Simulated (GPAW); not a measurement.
## Near-edge structure at the K K edge of KBr (Pm-3m)

Aim: the near-edge shape at the K K edge of KBr (Pm-3m), and what the core hole does to it.

Main program and level: GPAW 26.7.0; X-ray absorption from dipole matrix elements to empty bands, plane-wave PAW LDA.

## Step 1: The starting structure

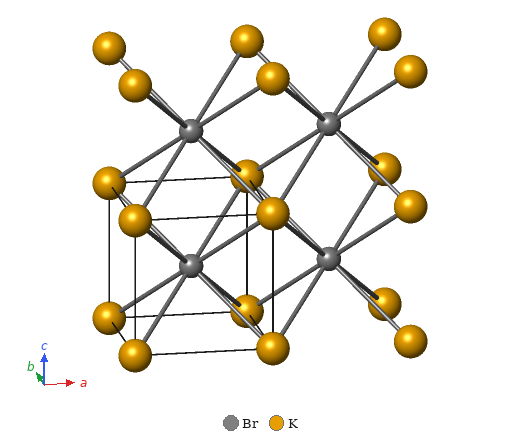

The cell as given, slightly off an axis (bromine grey, potassium orange). 2×1×2 cells are drawn. Some periodic images of atoms are drawn too.

As a file:

```cif
data_structure
_symmetry_space_group_name_H-M 'Pm-3m'
_symmetry_Int_Tables_number 221
_cell_length_a 4.0435
_cell_length_b 4.0435
_cell_length_c 4.0435
_cell_angle_alpha 90.000
_cell_angle_beta 90.000
_cell_angle_gamma 90.000
_cell_volume 66.11
loop_
_atom_site_label
_atom_site_type_symbol
_atom_site_symmetry_multiplicity
_atom_site_Wyckoff_symbol
_atom_site_fract_x
_atom_site_fract_y
_atom_site_fract_z
_atom_site_occupancy
Br1 Br 1 b 0.50000 0.50000 0.50000 1
K1 K 1 a 0.00000 0.00000 0.00000 1
```

## Step 2: Ground state of the crystal

The ground state comes first: it tells whether the system has a gap, which decides how the excited electron is treated.

Contents of scf.py:

```python
import numpy as np
from ase import Atoms
from ase.parallel import parprint, paropen
from gpaw import GPAW, PW, FermiDirac, Mixer, MixerDif, setup_paths
from gpaw.test import gen
setup_paths.insert(0, '.')
gen('K', name='nch1s', xcname='LDA', corehole=(1, 0, 0), write_xml=True)
from gpaw.mpi import world
world.barrier()

atoms = Atoms('BrK',
    cell=[[4.043499, 0, 0],
     [0, 4.043499, 0],
     [0, 0, 4.043499]],
    scaled_positions=[[0.5, 0.5, 0.5],
     [0, 0, 0]],
    pbc=True)
atoms.calc = calc = GPAW(legacy_gpaw=True, mode=PW(430, force_complex_dtype=True), xc='LDA', setups={1: 'nch1s'},
    kpts={'size': (6, 6, 6), 'gamma': True}, occupations=FermiDirac(0.05),
    charge=0, mixer=Mixer(0.1, 5, 50), maxiter=150,
    convergence={'density': 0.0001, 'eigenstates': 1e-6}, txt='scf.txt')
energy = atoms.get_potential_energy() + calc.get_reference_energy()
ef = calc.get_fermi_level()
out = dict(energy=energy, fermi=ef, forces=atoms.get_forces().tolist())
parprint(f'all-electron energy {energy:.4f} eV, Fermi level {ef:.4f} eV')
ev = np.array([[calc.get_eigenvalues(k, s) for k in range(len(calc.get_ibz_k_points()))] for s in range(calc.get_number_of_spins())])
out['homo'], out['lumo'], out['counts'] = ev[ev < ef].max(), ev[ev > ef].min(), sorted(set((ev < ef).sum((0, 2)).tolist()))
out['filled'] = (ev[:, 0] < ef).sum(1).tolist()
import json
with paropen('out.json', 'w') as f:
    json.dump(out, f)
```

Command:

```sh
$ OMP_NUM_THREADS=1 mpirun -n 4 gpaw python scf.py
```

Numbers of over 12 decimals in the logs are rounded to 6 here.

Log:

```text
Input parameters:
  convergence: {density: 0.0001,
                eigenstates: 1e-06}
  kpts: {gamma: True,
         size: (6, 6, 6)}
  maxiter: 150
  mixer: {backend: pulay,
          beta: 0.1,
          method: separate,
          nmaxold: 5,
          weight: 50}
  mode: {ecut: 430.0,
         force_complex_dtype: True,
         name: pw}
  occupations: {fixmagmom: False,
                name: fermi-dirac,
                width: 0.05}
  setups: {1: nch1s}

Initialize ...

[... PAW data sets ...]

Reference energy: -87153.214374  # eV

Spin-paired calculation

[... convergence settings ...]
Symmetries present (total): 48
  [... symmetry matrices ...]

216 k-points: 6 x 6 x 6 Monkhorst-Pack grid + [1/12,1/12,1/12]
20 k-points in the irreducible part of the Brillouin zone
       k-points in crystal coordinates                weights
   0:     0.00000000    0.00000000    0.00000000          1/216
   1:     0.16666667    0.00000000    0.00000000          6/216
   2:     0.16666667    0.16666667    0.00000000         12/216
   3:     0.16666667    0.16666667    0.16666667          8/216
   4:     0.33333333    0.00000000    0.00000000          6/216
   5:     0.33333333    0.16666667    0.00000000         24/216
   6:     0.33333333    0.16666667    0.16666667         24/216
   7:     0.33333333    0.33333333    0.00000000         12/216
   8:     0.33333333    0.33333333    0.16666667         24/216
   9:     0.33333333    0.33333333    0.33333333          8/216
          ...
  19:     0.50000000    0.50000000    0.50000000          1/216

Wave functions: Plane wave expansion
  Cutoff energy: 430.000 eV
  Number of coefficients (min, max): 1322, 1357
  Pulay-stress correction: 0.000000 eV/Ang^3 (de/decut=0.000000)
  Using FFTW library
  Wavefunction extrapolation:
    Improved wavefunction reuse through dual PAW basis

Occupation numbers: Fermi-Dirac:
  width: 0.0500  # eV

Eigensolver
   Davidson(niter=2)

Densities:
  Coarse grid: 20*20*20 grid
  Fine grid: 40*40*40 grid
  Total Charge: 0.000000

Density mixing:
  Method: separate
  Backend: pulay
  Linear mixing parameter: 0.1
  old densities: 5
  Width of damping distribution: 1.1
  Damping of long wavelength oscillations: 50

[... Hamiltonian set-up ...]
Number of atoms: 2
Number of atomic orbitals: 9
Number of bands in calculation: 9
Number of valence electrons: 16
Bands to converge: occupied

... initialized

Initializing position-dependent things.

Density initialized from atomic densities
Creating initial wave functions:
  9 bands from LCAO basis set

Positions:
   0 Br     2.021749    2.021749    2.021749    ( 0.0000,  0.0000,  0.0000)
   1 K      0.000000    0.000000    0.000000    ( 0.0000,  0.0000,  0.0000)

Unit cell:
           periodic     x           y           z      points  spacing
  1. axis:    yes    4.043499    0.000000    0.000000    20     0.2022
  2. axis:    yes    0.000000    4.043499    0.000000    20     0.2022
  3. axis:    yes    0.000000    0.000000    4.043499    20     0.2022

  Lengths:   4.043499   4.043499   4.043499
  Angles:   90.000000  90.000000  90.000000

Effective grid spacing dv^(1/3) = 0.2022

iter:   1    -7.048691
iter:   2    -6.985620   -1.90  -1.36
iter:   3    -6.870332   -1.79  -1.43
iter:   4    -6.858616   -2.07  -1.61
iter:   5    -6.854624   -3.23  -1.78
iter:   6    -6.854990c  -3.52  -2.52
iter:   7    -6.854163c  -3.77  -2.69
iter:   8    -6.854282c  -4.47  -3.15
iter:   9    -6.854156c  -4.54  -3.00
iter:  10    -6.854141c  -6.09c -3.52
iter:  11    -6.854141c  -7.17c -4.47c

Converged after 11 iterations.

Dipole moment: (0.000000, 0.000000, 0.000000) |e|*Ang

Energy contributions relative to reference atoms: (reference = -87153.214374)

Kinetic:         +0.595499
Potential:       -0.497254
External:        +0.000000
XC:              -6.292485
Entropy (-ST):   -0.000000
Local:           -0.659900
SIC:             +0.000000
--------------------------
Free energy:     -6.854141
Extrapolated:    -6.854141

Showing only first 2 kpts
 Kpt  Band  Eigenvalues  Occupancy
  0     6      0.36239    2.00000
  0     7      0.36239    2.00000
  0     8      4.11003    0.00000

  1     6      0.36924    2.00000
  1     7      0.36924    2.00000
  1     8      4.75164    0.00000

Fermi level: 2.01069

Gap: 3.479 eV
Transition (v -> c):
  (s=0, k=16, n=7, [0.50, 0.50, 0.00]) -> (s=0, k=0, n=8, [0.00, 0.00, 0.00])
Direct/indirect transitions are different
Direct gap: 3.748 eV
Transition at: (s=0, k=0, n=7, [0.00, 0.00, 0.00])

Forces in eV/Ang:
  0 Br    0.00000    0.00000    0.00000
  1 K     0.00000    0.00000    0.00000
Scalar-relativistic atomic LDA calculation for K (Potassium, Z=19)
Core hole in 1s state (1s occupation: 2.0)
600 radial gridpoints.
|------------------------------------------------|
|------------------------------------------------|
[... the atom generator's iteration count ...]

Energy contributions:
-------------------------
Kinetic:     +603.629459
XC:           -31.781403
Potential:  -1172.356607
-------------------------
Total:       -600.508551

state      eigenvalue         ekin         rmax
-----------------------------------------------
1s^2.0 :  -129.023652   173.465960        0.053
2s^2.0 :   -12.943555    28.374506        0.319
2p^6.0 :   -10.290743    27.445434        0.263
3s^2.0 :    -1.292727     5.171372        1.076
3p^6.0 :    -0.692304     4.089400        1.153
4s^1.0 :    -0.089213     0.396780        4.027
-----------------------------------------------
(units: Bohr and Hartree)

Generating PAW setup
Kinetic energy of the core from tauc = 570.654399
Cutoffs:
rc(s)=2.120
rc(p)=2.090
rc(d)=1.770
rc(vbar)=2.070
rc(comp)=2.090
rc(nct)=2.120

Kinetic energy of the core states: 568.353535
Charge: 0.0
Core electrons: 10.0
Valence electrons: 9.0
Pseudo-core charge: 0.000523
Shape function alpha=2.289
Pseudo-electron charge 7.262086
state    eigenvalue         norm
--------------------------------
3s(2) :    -1.292727     0.968078
4s(1) :    -0.089213     0.996153
3p(6) :    -0.692304     0.721542
*p    :     0.307696
*d    :     0.000000
--------------------------------

Diagonalizing with gridspacing h=0.050

state   all-electron     PAW
-------------------------------
3s:      -1.292727    -1.293301
3p:      -0.692304    -0.693571
*d:                    0.006385
*f:                    0.053587
-------------------------------
all-electron energy -87160.0685 eV, Fermi level 2.0107 eV
```

Elapsed: 4.4 s, on 4 MPI ranks of Intel Xeon Platinum 8488C (Sapphire Rapids), shared host; peak memory 0.16 GiB.

The mesh shows a gap of 3.48 eV, so the hole is first treated in a charged cell, without the excited electron.

## Step 3: Spectrum without a core hole, K atom 2

Without a hole the spectrum is the empty density of states of the right symmetry on the absorber, weighted by matrix elements. It needs only the small cell and serves as the baseline. The data set with a hole of occupation 0 only carries the core orbital.

The absorber has 8 Br at 3.50 Å (cubic, site symmetry m-3m).

Contents of xas.py:

```python
import numpy as np
from ase import Atoms
from ase.parallel import parprint, paropen
from gpaw import GPAW, PW, FermiDirac, Mixer, MixerDif, setup_paths
from gpaw.test import gen
setup_paths.insert(0, '.')
gen('K', name='nch1s', xcname='LDA', corehole=(1, 0, 0), write_xml=True)
from gpaw.mpi import world
world.barrier()

atoms = Atoms('BrK',
    cell=[[4.043499, 0, 0],
     [0, 4.043499, 0],
     [0, 0, 4.043499]],
    scaled_positions=[[0.5, 0.5, 0.5],
     [0, 0, 0]],
    pbc=True)
atoms.calc = calc = GPAW(legacy_gpaw=True, mode=PW(430, force_complex_dtype=True), xc='LDA', setups={1: 'nch1s'},
    kpts={'size': (6, 6, 6), 'gamma': True}, occupations=FermiDirac(0.02),
    charge=0, mixer=Mixer(0.1, 5, 50), maxiter=150,
    convergence={'density': 0.0001, 'eigenstates': 1e-6}, txt='scf.txt')
energy = atoms.get_potential_energy() + calc.get_reference_energy()
ef = calc.get_fermi_level()
out = dict(energy=energy, fermi=ef, forces=atoms.get_forces().tolist())
parprint(f'all-electron energy {energy:.4f} eV, Fermi level {ef:.4f} eV')
ev = np.array([[calc.get_eigenvalues(k, s) for k in range(len(calc.get_ibz_k_points()))] for s in range(calc.get_number_of_spins())])
out['homo'], out['lumo'], out['counts'] = ev[ev < ef].max(), ev[ev > ef].min(), sorted(set((ev < ef).sum((0, 2)).tolist()))
out['filled'] = (ev[:, 0] < ef).sum(1).tolist()

from ase.units import Ha
from gpaw.xas import dipole_matrix_elements
nb = int(calc.get_number_of_electrons() / 2) + 43
top, nb = nb, nb + 8 + nb // 12
nscf = calc.fixed_density(kpts={'size': (6, 6, 6), 'gamma': True}, nbands=nb,
    convergence={'bands': top, 'eigenstates': 5e-3}, maxiter=60, txt='nscf.txt')
cell = atoms.cell.array
ops = [cell.T @ U.T @ np.linalg.inv(cell.T) for U in nscf.wfs.kd.symmetry.op_scc]
filled = [8]  # bands filled in the ground state, by spin
E = np.arange(-25, 34, 0.1)
fwhm = np.interp(E, [4, 25], [0.9, 3.5])
Y, X, zero, highest = 0, 0, 1e9, 1e9
for spin in range(nscf.get_number_of_spins()):
    wfs = nscf.wfs
    mine = wfs.bd.get_slice()  # this rank's bands
    A = dipole_matrix_elements(wfs.setups[1])
    eps = np.zeros((wfs.kd.nibzkpts, nb))
    d = np.zeros((3, A.shape[1], wfs.kd.nibzkpts, nb), complex)
    for kpt in wfs.kpt_u:
        if kpt.s == spin and 1 in kpt.P_ani:
            eps[kpt.k, mine] = kpt.eps_n * Ha
            d[:, :, kpt.k, mine] = (kpt.weight * wfs.nspins / 2) ** 0.5 * np.inner(A, kpt.P_ani[1])
    world.sum(eps)
    world.sum(d)
    T = np.einsum('amkn,bmkn->abkn', d, d.conj()).real
    T = sum(np.einsum('ai,ijkn,bj->abkn', R, T, R) for R in ops) / len(ops)
    empty = np.ones_like(eps, bool) & (np.arange(nb) >= filled[spin])
    zero, highest = min(zero, eps[empty].min()), min(highest, eps[:, top - 1].min())
    lines = [(eps, T, empty)] if spin == 0 else lines + [(eps, T, empty)]
for eps, T, empty in lines:
    f = np.einsum('aakn->akn', T).reshape(3, -1)
    x = eps.ravel() - zero
    w = np.interp(x, E, fwhm) / 2.35482
    g = np.exp(-0.5 * ((E[:, None] - x) / w) ** 2) / (w * (2 * np.pi) ** 0.5)
    Y = Y + (f * empty.ravel()) @ g.T
    X = X + (f * ~empty.ravel()) @ g.T
out.update(E=E.round(2).tolist(), xas=Y.tolist(), xes=X.tolist(), zero=zero, valid=highest - zero, nk=len(eps), nb=nb)
for i in range(0, len(E), 10):
    parprint(f'{E[i]:7.2f}', *(f'{v:10.3e}' for v in Y[:, i]))
import json
with paropen('out.json', 'w') as f:
    json.dump(out, f)
```

Command:

```sh
$ OMP_NUM_THREADS=1 mpirun -n 4 gpaw python xas.py
```

Log:

```text
Input parameters:
  convergence: {density: 0.0001,
                eigenstates: 1e-06}
  kpts: {gamma: True,
         size: (6, 6, 6)}
  maxiter: 150
  mixer: {backend: pulay,
          beta: 0.1,
          method: separate,
          nmaxold: 5,
          weight: 50}
  mode: {ecut: 430.0,
         force_complex_dtype: True,
         name: pw}
  occupations: {fixmagmom: False,
                name: fermi-dirac,
[...]
*p    :     0.307696
*d    :     0.000000
--------------------------------

Diagonalizing with gridspacing h=0.050

state   all-electron     PAW
-------------------------------
3s:      -1.292727    -1.293301
3p:      -0.692304    -0.693571
*d:                    0.006385
*f:                    0.053587
-------------------------------
all-electron energy -87160.0685 eV, Fermi level 2.0107 eV
[...]
32.00  1.103e-06  1.103e-06  1.103e-06
  33.00  1.135e-06  1.135e-06  1.135e-06
[key lines of the parts left out:]
Converged after 11 iterations.
Dipole moment: (-0.000000, -0.000000, -0.000000) |e|*Ang
Free energy:     -6.854141
Fermi level: 2.01069
```

It took 6.4 s on 4 MPI ranks; peak memory 0.19 GiB.

The K K spectrum, K atom 2, no core hole (energy from the lowest empty level; intensity scaled to a mean of 1 over the first 20 eV):

```csv
E (eV),intensity
-2.0,0.00
-0.5,0.00
1.0,0.06
2.5,0.81
4.0,1.55
5.5,0.95
7.0,0.88
8.5,1.76
10.0,1.34
11.5,0.54
13.0,0.81
14.5,1.15
16.0,1.04
17.5,1.15
19.0,1.16
20.5,1.17
22.0,1.20
23.5,1.13
25.0,1.09
26.5,1.11
28.0,1.10
29.5,1.06
31.0,1.02
```

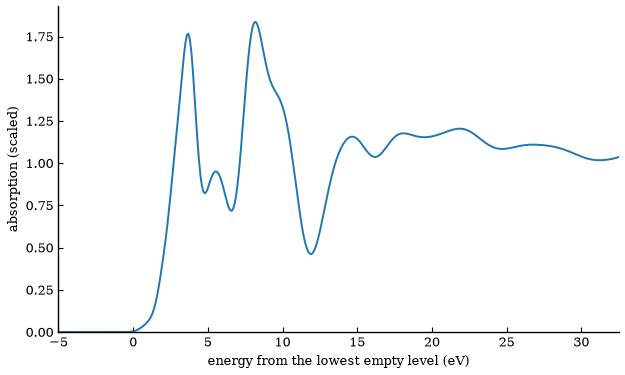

The K K edge, K atom 2, no core hole: main maxima at 3.7, 8.2 and 21.9 eV.

Main maxima below 30 eV (height): 3.7 eV (1.77), 5.5 eV (0.95), 8.2 eV (1.84), 14.7 eV (1.16) and 21.9 eV (1.20). A K edge sees empty p states on the absorber.

The same matrix elements for filled bands give the K K emission of K atom 2 (ground-state approximation; energy from the lowest empty level, largest value 1):

```
E (eV)  emission
 -24.0      0.00
 -22.5      0.00
 -21.0      0.00
 -19.5      0.00
 -18.0      0.00
 -16.5      0.07
 -15.0      0.51
 -13.5      0.00
 -12.0      0.00
 -10.5      0.00
  -9.0      0.00
  -7.5      0.00
  -6.0      0.00
  -4.5      0.01
  -3.0      0.00
  -1.5      0.00
   0.0      0.00
   1.5      0.00
   3.0      0.00
```

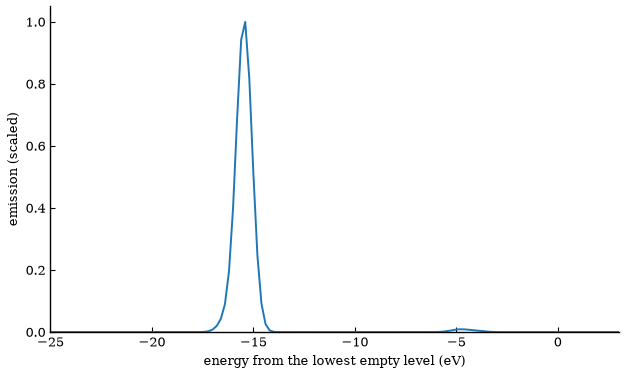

X-ray emission from the filled bands.

Emission maxima: -15.4 eV (1.00).

## Step 4: Reference energy of the supercell

The photon energy needs a difference of total energies, so the cell and mesh of the coming hole run are first run without a hole.

scf.py, as its differences from that of step 2:

```diff
@@ -10,11 +10,13 @@
 
-atoms = Atoms('BrK',
-    cell=[[4.043499, 0, 0],
-     [0, 4.043499, 0],
-     [0, 0, 4.043499]],
-    scaled_positions=[[0.5, 0.5, 0.5],
-     [0, 0, 0]],
+atoms = Atoms('Br2K2',
+    cell=[[4.043499, 0, 4.043499],
+     [0, 4.043499, 4.043499],
+     [-4.043499, 0, 4.043499]],
+    scaled_positions=[[0.25, 0.5, 0.75],
+     [0.75, 0.5, 0.25],
+     [0, 0, 0],
+     [0.5, 0, 0.5]],
     pbc=True)
-atoms.calc = calc = GPAW(legacy_gpaw=True, mode=PW(430, force_complex_dtype=True), xc='LDA', setups={1: 'nch1s'},
-    kpts={'size': (6, 6, 6), 'gamma': True}, occupations=FermiDirac(0.05),
+atoms.calc = calc = GPAW(legacy_gpaw=True, mode=PW(430, force_complex_dtype=True), xc='LDA', setups={2: 'nch1s'},
+    kpts={'size': (5, 5, 5), 'gamma': True}, occupations=FermiDirac(0.02),
     charge=0, mixer=Mixer(0.1, 5, 50), maxiter=150,
```

Command:

```sh
$ OMP_NUM_THREADS=1 mpirun -n 4 gpaw python scf.py
```

Log:

```text
Input parameters:
  convergence: {density: 0.0001,
                eigenstates: 1e-06}
  kpts: {gamma: True,
         size: (5, 5, 5)}
  maxiter: 150
  mixer: {backend: pulay,
          beta: 0.1,
          method: separate,
          nmaxold: 5,
          weight: 50}
  mode: {ecut: 430.0,
         force_complex_dtype: True,
         name: pw}
  occupations: {fixmagmom: False,
                name: fermi-dirac,
[...]
3s(2) :    -1.292727     0.968078
4s(1) :    -0.089213     0.996153
3p(6) :    -0.692304     0.721542
*p    :     0.307696
*d    :     0.000000
--------------------------------

Diagonalizing with gridspacing h=0.050

state   all-electron     PAW
-------------------------------
3s:      -1.292727    -1.293301
3p:      -0.692304    -0.693571
*d:                    0.006385
*f:                    0.053587
-------------------------------
all-electron energy -174320.1375 eV, Fermi level 1.9912 eV
[key lines of the parts left out:]
Converged after 11 iterations.
Dipole moment: (-0.000000, 0.000000, 0.000000) |e|*Ang
Free energy:    -13.708729
Fermi level: 1.99118
```

It took 5.4 s on 4 MPI ranks; peak memory 0.17 GiB; 19 s of CPU time.

Reference energy: -174320.138 eV with the cores included.

(Part 1 of 3 ends here.)

[Banner, clock and machine lines of the logs are left out without a mark of their own.]

[Logs are printed without paths, hosts, clocks, repeated set-up lines and the standing remarks that a program may print on its own settings, such as how far it seeks lower states.]

[Hosts, paths, dates, database ids (printed as entryN), source tags and the programs' standing remarks are cut or masked in the printed files.]

[Lists of maxima count a maximum above −3 eV only where it reaches 4 % of the highest in the window and stands out from its surroundings by 2 % of it (1.5 % where it reaches 55 %); shoulders and weaker maxima are passed over, and of the rest the first, up to two pre-edge ones and the few strongest are named.]
